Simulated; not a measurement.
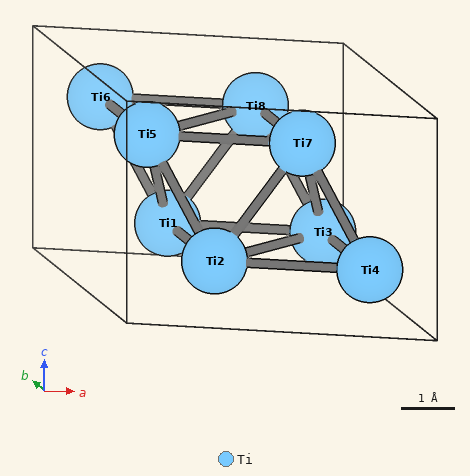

*The input geometry (ball-and-stick view of the cell of the calculation, seen slightly off an axis; atoms are numbered from 1 in the order of the input). An atom can appear more than once, as a periodic image.*

# Single-point calculation of Ti

- system: Ti (8 atoms in the cell)
- method: DFT, LDA, paw_fr, spin-orbit coupling

The structure derives from a Materials Project entry. Figures and captions count atoms from 1; the log counts them from 0 in places.

### Input file
```yaml
crystal:
  lattice:
    - [6.0152213436, 0.0, 0.0]
    - [-3.0076106718, 5.209334493, 0.0]
    - [0.0, 0.0, 4.330304506]
  atoms:
    - { symbol: Ti, position: [0.3333333333, 0.6666666667, 0.25] }
    - { symbol: Ti, position: [0.3333333333, 0.1666666667, 0.25] }
    - { symbol: Ti, position: [0.8333333333, 0.6666666667, 0.25] }
    - { symbol: Ti, position: [0.8333333333, 0.1666666667, 0.25] }
    - { symbol: Ti, position: [0.1666666667, 0.3333333333, 0.75] }
    - { symbol: Ti, position: [0.1666666667, 0.8333333333, 0.75] }
    - { symbol: Ti, position: [0.6666666667, 0.3333333333, 0.75] }
    - { symbol: Ti, position: [0.6666666667, 0.8333333333, 0.75] }
basis:
  ecutwfc: 420
kpoints:
  mp_grid: { grid: [6, 6, 8] }
hamiltonian:
  xc: lda
  pseudopotentials: { kind: paw_fr }
scf:
  occupations: { method: gaussian, width: 0.1 }
output:
  forces: true
  eigenvalues: true
  stress: true
magnetization:
  noncollinear: true
  spin_orbit: true
```

Run on 8 threads of Intel Xeon @ 2.50GHz (Skylake/Cascade Lake), 32 GiB of memory available, shared host.

Launched with:
```bash
dft run input.yaml --threads 8 --pin off --max-ram 28672MiB --backend cpu --events-out ev --progress --plain --runs-dir out
```

### Output
```
Engine: dft, x86_64-unknown-linux-gnu
Pseudopotentials: kind: paw_fr
Pseudopotential: Ti, paw_fr, valence charge 12, recommended cutoff 420 eV (normal), Ti.paw#standard-fr
Functional definition: SPW92
  exchange = slater_x
  correlation = pw_c
non-collinear run that drives no moment, with spin-orbit: no starting moment large enough to seed its density (crystal.atoms[].spin), no starting occupations that ask for one, no magnetisation constraint and no magnetic field, so the semilocal B_xc is pinned to zero
Crystal: 8 atoms, lattice volume = 135.691 Å³
Basis set: ecut = 420 eV, 2661 PW (Γ)
Bands: 116, of which v1, the nominal top of the filled ones, is band 96 counted from 1 (95 counted from 0)
Symmetry: 96 space group operations + 96 with time reversal
Magnetic group: BNS 194.264 (UNI 1494), of the structure as read, at distance tolerance 5.1e-5 Å
k-points: 35 of 288
Projection manifold: j_resolved (fully-relativistic pseudo-atomic orbitals)
Non-local potential: Ti, projectors of the file, l = 0: 3, l = 1: 4, l = 2: 6, l = 3: 2
PAW form: soft (Blöchl's): semilocal exchange-correlation on the pseudo side does not see the compensation charge
PAW frozen core: Ti, regenerated for the run's functional, and the local potential with it (the file was generated under x = pbe(κ = 0.804, μ = 0.2195149727645171), c = pbe(β = 0.06672455060314922))
PAW one-centre angular grid: Ti, 590 points (default); XC on 64 Gauss nodes
Initial density: superposition of atomic densities (chi_scale 0.1, normalization cell)
Initial wavefunctions: pseudopotential atomic-orbital guess
Functional: x = slater, c = lda
SCF iter   1: F=—  HF=-19604.184322 eV  |F-HF|=—  |Δ(HF+E_count)|=         —  Δρ=5.77e-2  dr2=4.66e0  dr2_m=0.00e0 (ungated)  ethr=3.10e-3  |M|=0.00e0 ∫|m|=0.00e0 μB  |m|>n=0.0e0 m-floor=0.0e0 τ_xc=0.0e0  β_m=0.30  ⟨swp⟩=5.7  Hψ=9915  notcnv=0
preconditioner: auto → Kerker (q_TF=auto, 2.575 Å⁻¹)  [metal: Δε(μ)=0.012 eV  Ē_g=2.662 eV  σ=0.100 eV  W_gap=0.07  n_scr=44 (ndim 8)  ℏωp=18.0 eV  f_vac=0.000  D(μ)=7.70/eV (n_scr^D=82)]
spin=Noncollinear: Kerker preconditioning applied to the charge; magnetization (m_x, m_y, m_z) channels mix plain (no charge-response kernel on spin).
SCF iter   2: F=—  HF=-19603.140271 eV  |F-HF|=—  |Δ(HF+E_count)|=    1.04e0  Δρ=3.51e-2  dr2=1.80e0  dr2_m=0.00e0 (ungated)  ethr=3.10e-3  |M|=0.00e0 ∫|m|=0.00e0 μB  |m|>n=0.0e0 m-floor=0.0e0 τ_xc=0.0e0  β_m=0.51  ⟨swp⟩=2.0  Hψ=2999  notcnv=0  defer=198
SCF iter   3: F=—  HF=-19602.579723 eV  |F-HF|=—  |Δ(HF+E_count)|=   5.61e-1  Δρ=7.67e-3  dr2=5.56e-2  dr2_m=0.00e0 (ungated)  ethr=1.88e-3  |M|=0.00e0 ∫|m|=0.00e0 μB  |m|>n=0.0e0 m-floor=0.0e0 τ_xc=0.0e0  β_m=0.76  ⟨swp⟩=3.4  Hψ=3759  notcnv=0  defer=198
SCF iter   4: F=—  HF=-19602.576860 eV  |F-HF|=—  |Δ(HF+E_count)|=   2.86e-3  Δρ=1.91e-3  dr2=5.05e-3  dr2_m=0.00e0 (ungated)  ethr=5.80e-5  |M|=0.00e0 ∫|m|=0.00e0 μB  |m|>n=0.0e0 m-floor=0.0e0 τ_xc=0.0e0  β_m=0.85  ⟨swp⟩=3.1  Hψ=4308  notcnv=0  defer=142
SCF iter   5: F=—  HF=-19602.575401 eV  |F-HF|=—  |Δ(HF+E_count)|=   1.46e-3  Δρ=4.36e-4  dr2=2.87e-4  dr2_m=0.00e0 (ungated)  ethr=5.26e-6  |M|=0.00e0 ∫|m|=0.00e0 μB  |m|>n=0.0e0 m-floor=0.0e0 τ_xc=0.0e0  β_m=0.91  ⟨swp⟩=2.8  Hψ=3651  notcnv=0  defer=142
SCF iter   6: F=—  HF=-19602.575330 eV  |F-HF|=—  |Δ(HF+E_count)|=   7.17e-5  Δρ=7.73e-5  dr2=8.52e-6  dr2_m=0.00e0 (ungated)  ethr=2.99e-7  |M|=0.00e0 ∫|m|=0.00e0 μB  |m|>n=0.0e0 m-floor=0.0e0 τ_xc=0.0e0  β_m=0.95  ⟨swp⟩=2.0  Hψ=2573  notcnv=0  defer=142
SCF iter   7: F=—  HF=-19602.575352 eV  |F-HF|=—  |Δ(HF+E_count)|=   2.24e-5  Δρ=2.03e-5  dr2=3.93e-7  dr2_m=0.00e0 (ungated)  ethr=8.87e-9  |M|=0.00e0 ∫|m|=0.00e0 μB  |m|>n=0.0e0 m-floor=0.0e0 τ_xc=0.0e0  β_m=0.98  ⟨swp⟩=2.2  Hψ=2576  notcnv=0  defer=142
SCF iter   8: F=-19602.575352 eV  HF=-19602.575352 eV  |F-HF|=3.13e-8  |Δ(HF+E_count)|=   9.78e-8  Δρ=5.52e-6  dr2=4.44e-8  dr2_m=0.00e0 (ungated)  ethr=1.04e-10  |M|=0.00e0 ∫|m|=0.00e0 μB  |m|>n=0.0e0 m-floor=0.0e0 τ_xc=0.0e0  ⟨swp⟩=10.3  Hψ=7656  notcnv=0
SCF 1 converged in 8 iterations: F = -19602.575352 eV  dr2 = 4.44e-8
  greatest PAW one-centre occupation: 0.999 electrons in one spin orbital (limit 2), on the Ti atom at site 7 (counted from 0), in its partial waves of l = 0
SCF converged after 8 iterations
Magnetization: |M| = 0.0000 μB,  M = (+0.0000, +0.0000, +0.0000) μB
Absolute magnetization: 0.0000 μB (∫|m|)
  site 0: m = (+0.0000, +0.0000, +0.0000) μB, |m| = 0.0000 μB  (R = 1.14 Å)
  site 1: m = (+0.0000, +0.0000, +0.0000) μB, |m| = 0.0000 μB  (R = 1.14 Å)
  site 2: m = (+0.0000, +0.0000, +0.0000) μB, |m| = 0.0000 μB  (R = 1.14 Å)
  site 3: m = (+0.0000, +0.0000, +0.0000) μB, |m| = 0.0000 μB  (R = 1.14 Å)
  site 4: m = (+0.0000, +0.0000, +0.0000) μB, |m| = 0.0000 μB  (R = 1.14 Å)
  site 5: m = (+0.0000, +0.0000, +0.0000) μB, |m| = 0.0000 μB  (R = 1.14 Å)
  site 6: m = (+0.0000, +0.0000, +0.0000) μB, |m| = 0.0000 μB  (R = 1.14 Å)
  site 7: m = (+0.0000, +0.0000, +0.0000) μB, |m| = 0.0000 μB  (R = 1.14 Å)
Free energy (F): -19602.575352 eV
Harris-Foulkes:  -19602.575352 eV  (|F-HF|=3.13e-8)
Internal energy: -19602.530731 eV  (E = F + TS)
E sigma→0 (E₀):  -19602.553041 eV
Entropy (-TS):   -0.044621 eV (-5.578 meV/atom)
Fermi energy:    13.442762 eV
--- Per-component energies (eV) ---
  E_band       = -1231.423816
  E_kinetic    = 2182.389102
  E_local      = -6463.040988  (includes V_loc(G=0)·N_el)
  E_nonlocal   = 97.482200
  E_hartree    = 2649.999151
  E_xc         = -773.535105
  E_vxc        = -973.439843  (∫ρ·V_xc dr)
  E_paw        = -7993.273442  (= ΣΔE_a)
  E_vpaw       = -1374.793389  (= ΣTr[D̂ρ^β])
  E_aug_tail   = 0.000856  (compensation charges beyond the density's cutoff)
  E_ewald      = -9305.168280
  E_core_change = 2.615775  (= ΣΔE_core)
  E_smearing   = -0.044621  (= −TS)
  E_closure    = -0.000000  (closes the sum)
  Σ components = -19602.575352   (vs F -19602.575352, Δ=0.00e0)
--- Forces (eV/Å), atoms counted from 1 ---
  atom   1  Ti     0.00000000     0.00000000    -0.00000000
  atom   2  Ti    -0.00000000     0.00000000     0.00000000
  atom   3  Ti     0.00000000     0.00000000     0.00000000
  atom   4  Ti    -0.00000000     0.00000000     0.00000000
  atom   5  Ti     0.00000000     0.00000000    -0.00000000
  atom   6  Ti    -0.00000000    -0.00000000    -0.00000000
  atom   7  Ti     0.00000000    -0.00000000     0.00000000
  atom   8  Ti     0.00000000     0.00000000     0.00000000
  max |Σ_I F_I| component: 9.83e-18 eV/Å
--- Stress (GPa, compression-positive) ---
       -8.444956       0.000000      -0.000000
        0.000000      -8.444956       0.000000
        0.000000       0.000000      -0.000530
  P = ⅓ Tr σ = -5.6301 GPa (-56.301 kbar)
--- Band table (eV; the first three rows and the last of 35) ---
  k-point 0: bands = ["-42.7940", "-42.7940", "-42.6634", "-42.6634", "-42.6634", "-42.6634", "-42.6634", "-42.6634", "-42.5918", "-42.5918", "-42.5918", "-42.5918", "-42.5918", "-42.5918", "-42.5751", "-42.5751", "-19.9614", "-19.9614", "-19.7852", "-19.7852", "-19.7852", "-19.7852", "-19.7852", "-19.7852", "-19.7218", "-19.7218", "-19.7218", "-19.7218", "-19.7218", "-19.7218", "-19.3670", "-19.3670", "-19.1805", "-19.1805", "-19.1701", "-19.1701", "-19.1701", "-19.1701", "-19.1701", "-19.1701", "-19.0857", "-19.0857", "-19.0857", "-19.0857", "-19.0857", "-19.0857", "-19.0569", "-19.0569", "-19.0569", "-19.0569", "-19.0569", "-19.0569", "-18.8834", "-18.8834", "-18.8072", "-18.8072", "-18.8072", "-18.8072", "-18.8072", "-18.8072", "-18.7028", "-18.7028", "-18.6732", "-18.6732", "7.2890", "7.2890", "10.7176", "10.7176", "10.9942", "10.9942", "10.9942", "10.9942", "10.9942", "10.9942", "11.1305", "11.1305", "11.1305", "11.1305", "11.1305", "11.1305", "11.6759", "11.6759", "11.6759", "11.6759", "11.6759", "11.6759", "12.5801", "12.5801", "12.5801", "12.5801", "12.5801", "12.5801", "13.4359", "13.4359", "13.4359", "13.4359", "13.4359", "13.4359", "14.0454", "14.0454", "14.0788", "14.0788", "14.4570", "14.4570", "14.4570", "14.4570", "14.4570", "14.4570", "14.5827", "14.5827", "14.6011", "14.6011", "14.7413", "14.7413", "14.7750", "14.7750"]
  k-point 1: bands = ["-42.7858", "-42.7858", "-42.6606", "-42.6606", "-42.6606", "-42.6606", "-42.6606", "-42.6606", "-42.5945", "-42.5945", "-42.5945", "-42.5945", "-42.5945", "-42.5945", "-42.5835", "-42.5835", "-19.9336", "-19.9336", "-19.8050", "-19.8050", "-19.8050", "-19.8050", "-19.8050", "-19.8050", "-19.7246", "-19.7246", "-19.7246", "-19.7246", "-19.7246", "-19.7246", "-19.3828", "-19.3828", "-19.1683", "-19.1683", "-19.1550", "-19.1550", "-19.1550", "-19.1550", "-19.1550", "-19.1550", "-19.1248", "-19.1248", "-19.1248", "-19.1248", "-19.1248", "-19.1248", "-19.0088", "-19.0088", "-19.0088", "-19.0088", "-19.0088", "-19.0088", "-18.8766", "-18.8766", "-18.8077", "-18.8077", "-18.8077", "-18.8077", "-18.8077", "-18.8077", "-18.7098", "-18.7098", "-18.7014", "-18.7014", "7.4434", "7.4434", "10.7042", "10.7042", "10.8576", "10.8576", "10.8576", "10.8576", "10.8576", "10.8576", "11.1751", "11.1751", "11.1751", "11.1751", "11.1751", "11.1751", "11.9651", "11.9651", "11.9651", "11.9651", "11.9651", "11.9651", "12.4540", "12.4540", "12.4540", "12.4540", "12.4540", "12.4540", "13.5345", "13.5345", "13.5345", "13.5345", "13.5345", "13.5345", "13.8809", "13.8809", "13.9032", "13.9032", "14.6066", "14.6066", "14.6402", "14.6402", "14.6545", "14.6545", "14.6545", "14.6545", "14.6545", "14.6545", "14.8291", "14.8291", "14.8871", "14.8871"]
  k-point 2: bands = ["-42.7624", "-42.7624", "-42.6528", "-42.6528", "-42.6528", "-42.6528", "-42.6528", "-42.6528", "-42.6076", "-42.6076", "-42.6022", "-42.6022", "-42.6022", "-42.6022", "-42.6022", "-42.6022", "-19.8555", "-19.8555", "-19.8354", "-19.8354", "-19.8354", "-19.8354", "-19.8354", "-19.8354", "-19.7496", "-19.7496", "-19.7496", "-19.7496", "-19.7496", "-19.7496", "-19.4309", "-19.4309", "-19.1518", "-19.1518", "-19.1518", "-19.1518", "-19.1518", "-19.1518", "-19.1314", "-19.1314", "-19.1219", "-19.1219", "-19.1219", "-19.1219", "-19.1219", "-19.1219", "-18.9550", "-18.9550", "-18.9550", "-18.9550", "-18.9550", "-18.9550", "-18.8571", "-18.8571", "-18.8102", "-18.8102", "-18.8102", "-18.8102", "-18.8102", "-18.8102", "-18.7776", "-18.7776", "-18.7295", "-18.7295", "7.8906", "7.8906", "10.5790", "10.5790", "10.7237", "10.7237", "10.7237", "10.7237", "10.7237", "10.7237", "11.2197", "11.2197", "11.2197", "11.2197", "11.2197", "11.2197", "12.3063", "12.3063", "12.3063", "12.3063", "12.3063", "12.3063", "12.5065", "12.5065", "12.5065", "12.5065", "12.5065", "12.5065", "13.7055", "13.7055", "13.7236", "13.7236", "13.8254", "13.8254", "13.8254", "13.8254", "13.8254", "13.8254", "14.3012", "14.3012", "14.3120", "14.3120", "14.3417", "14.3417", "14.5843", "14.5843", "14.6584", "14.6584", "14.6584", "14.6584", "14.6584", "14.6584"]
  k-point 34: bands = ["-42.6493", "-42.6493", "-42.6493", "-42.6493", "-42.6493", "-42.6493", "-42.6493", "-42.6493", "-42.6493", "-42.6493", "-42.6493", "-42.6493", "-42.6201", "-42.6201", "-42.6201", "-42.6201", "-19.8494", "-19.8494", "-19.7794", "-19.7794", "-19.7490", "-19.7490", "-19.7490", "-19.7490", "-19.7490", "-19.7490", "-19.7252", "-19.7252", "-19.7252", "-19.7252", "-19.7252", "-19.7252", "-19.2938", "-19.2938", "-19.1253", "-19.1253", "-19.1253", "-19.1253", "-19.1253", "-19.1253", "-19.0680", "-19.0680", "-19.0278", "-19.0278", "-19.0278", "-19.0278", "-19.0278", "-19.0278", "-18.9476", "-18.9476", "-18.8816", "-18.8816", "-18.8816", "-18.8816", "-18.8816", "-18.8816", "-18.8077", "-18.8077", "-18.8077", "-18.8077", "-18.8077", "-18.8077", "-18.7914", "-18.7914", "10.7508", "10.7508", "10.7508", "10.7508", "10.7508", "10.7508", "10.7546", "10.7546", "10.7546", "10.7546", "10.7546", "10.7546", "12.1103", "12.1103", "12.1255", "12.1255", "12.3386", "12.3386", "12.3471", "12.3471", "12.8024", "12.8024", "12.8024", "12.8024", "12.8024", "12.8024", "12.8056", "12.8056", "12.8056", "12.8056", "12.8056", "12.8056", "13.2552", "13.2552", "13.2625", "13.2625", "13.7323", "13.7323", "13.7323", "13.7323", "13.7323", "13.7323", "13.7415", "13.7415", "13.7415", "13.7415", "13.7415", "13.7415", "14.6259", "14.6259", "14.6259", "14.6259"]
```

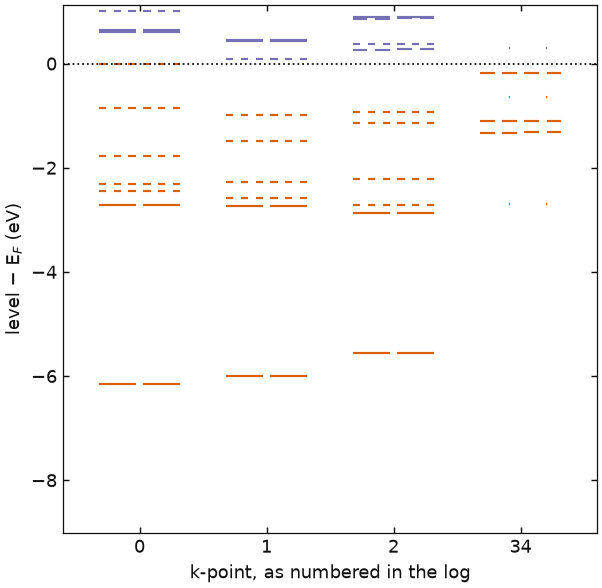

*Kohn–Sham levels near the Fermi level (dotted) at the few k-points that the log prints; levels within 0.02 eV of each other stand side by side.*

The system is metallic on the full mesh.

### Key numbers

| quantity | value |
| --- | --- |
| outcome | converged |
| space group (tolerance 0.01 Å) | P6₃/mmc (194) |
| electrons treated | 96 |
| free energy | −19602.5754 eV |
| Fermi energy | 13.443 eV |
| gap on the k-point mesh | none (metallic) |
| net moment of the cell | 0.00 μB |
| integrated absolute moment | 0.00 μB |
| pressure | −5.63 GPa |
| largest force (length of the vector) | under 0.001 eV/Å |
| wall time | 15 s (CPU time 2 min) |
| peak memory | 2.6 GiB |

### Notes

Settings chosen away from the usual ones: hamiltonian.pseudopotentials set to {"kind": "paw_fr"}; magnetization set to {"noncollinear": true, "spin_orbit": true}.
